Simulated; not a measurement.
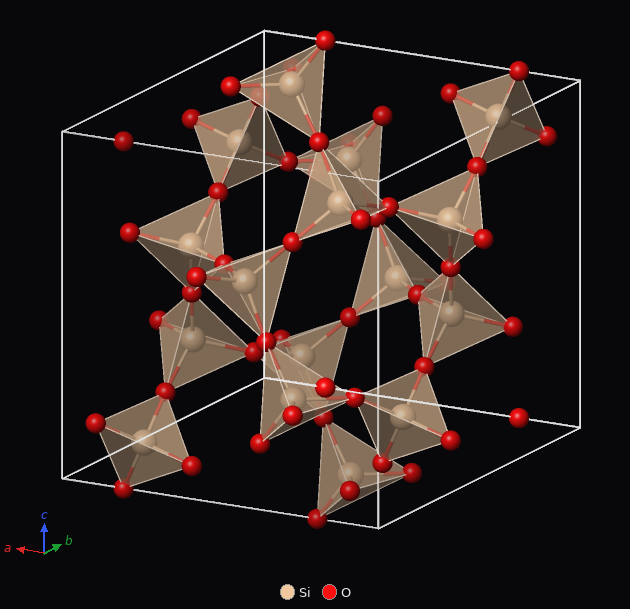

Shown here is a polyhedral view of the crystal, taken from a general direction. One conventional unit cell is outlined, and atoms on its boundary appear in each equivalent place.

SiO2, space group Cmce (No. 64), a = 9.02 Å, b = 10.25 Å, c = 8.99 Å, α = 90.00°, β = 90.00°, γ = 90.00°.

Results below were computed with DFT LDA, scalar-relativistic, plane waves, PAW; the settings were a cutoff energy of 420 eV, k-points about 0.23 Å⁻¹ apart, Gaussian smearing of 0.02 eV, no spin polarisation.

**Predict the gap.**

An insulator at this level, with a gap of 5.35 eV on the k-mesh (the true edges may lie between mesh points, so the gap can be somewhat smaller).

The initial geometry was a structure listed in the Materials Project. The atoms were relaxed in a fixed cell with the program, DFT LDA, scalar-relativistic, plane waves, PAW.

The LDA relaxation behind this (24 atoms in its input) took 2.1 min (wall time) on 4 threads of Intel Xeon at 2.5 GHz (Skylake/Cascade Lake), with a peak memory of 1.4 GiB. The host was shared with other jobs. The program was a development build.
